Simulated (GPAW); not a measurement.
PbF2 (Fm-3m): refractive index against wavelength

The refractive index of PbF2 (Fm-3m) below the direct gap (4.56 eV on the mesh) is read from one computed spectrum, n = √(Re ε).

Cell: a, b, c = 4.191, 4.191, 4.191 Å (primitive vectors), 3 atoms.

Method: GPAW 26.7.0, PBE, RPA, k-mesh 9×9×9, local fields up to 50 eV, Lorentzian half width 0.15 eV.

Launch of the response step: `OMP_NUM_THREADS=1 python df.py`. The run took 90 s, its band step included, on 1 thread of Arm Neoverse V1, on a shared host.

| wavelength (nm) | photon energy E (eV) | n |
| --- | --- | --- |
| 1064 | 1.165 | 1.7943 |
| 850 | 1.459 | 1.8027 |
| 700 | 1.771 | 1.8142 |
| 633 | 1.959 | 1.8224 |
| 532 | 2.331 | 1.8424 |
| 450 | 2.755 | ? |
| 405 | 3.061 | 1.8999 |

In the single-oscillator model n² − 1 = E₀E_d/(E₀² − E²), so 1/(n² − 1) = E₀/E_d − E²/(E₀E_d) is linear in E².

Working, on the rows shown:

| x = E² (eV²) | y = 1/(n² − 1) |
| --- | --- |
| 1.35784 | 0.450549 |
| 2.12762 | 0.444498 |
| 3.13716 | 0.436429 |
| 3.83641 | 0.430822 |
| 5.43137 | 0.417635 |
| 9.37179 | 0.383198 |

Means: x̄ = 4.2104, ȳ = 0.42719. Σ(x − x̄)(y − ȳ) = -0.3527, Σ(x − x̄)² = 41.9. Slope = -0.3527 / 41.9 = -0.008418; intercept = ȳ − slope · x̄ = 0.46263. Turned back into n, the line misses the rows shown by at most 0.0011.

Q: What does the fit predict for the withheld row, and how well does it do?

A: At x = 7.5912 the line gives y = 0.39873, that is 1.8730. The run gave 1.8723, so the interpolation is off by 0.00066, 0.6 % of the range in the table.

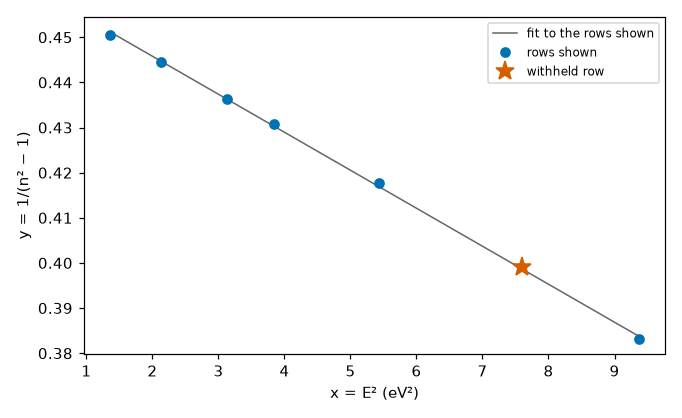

Refitted with all rows, the slope is -0.008396 and the intercept 0.46258. These give E₀ = √(intercept/−slope) = 7.42 eV and E_d = E₀/intercept = 16.0 eV; E₀ is 1.6 times the direct gap. The electronic limit at long wavelengths, without lattice vibrations, is n = √(1 + 1/intercept) = 1.778. The cell comes from an older database entry, whose edges can be off by a per cent or so. Excitons are left out. The values come from a sum over the points of one k-mesh and carry its error, which grows as the direct gap shrinks. This version of GPAW has incomplete matrix elements in the optical limit, which can lower ε − 1 by up to a tenth where first-row anions or d states rule. Spin-orbit coupling is left out.
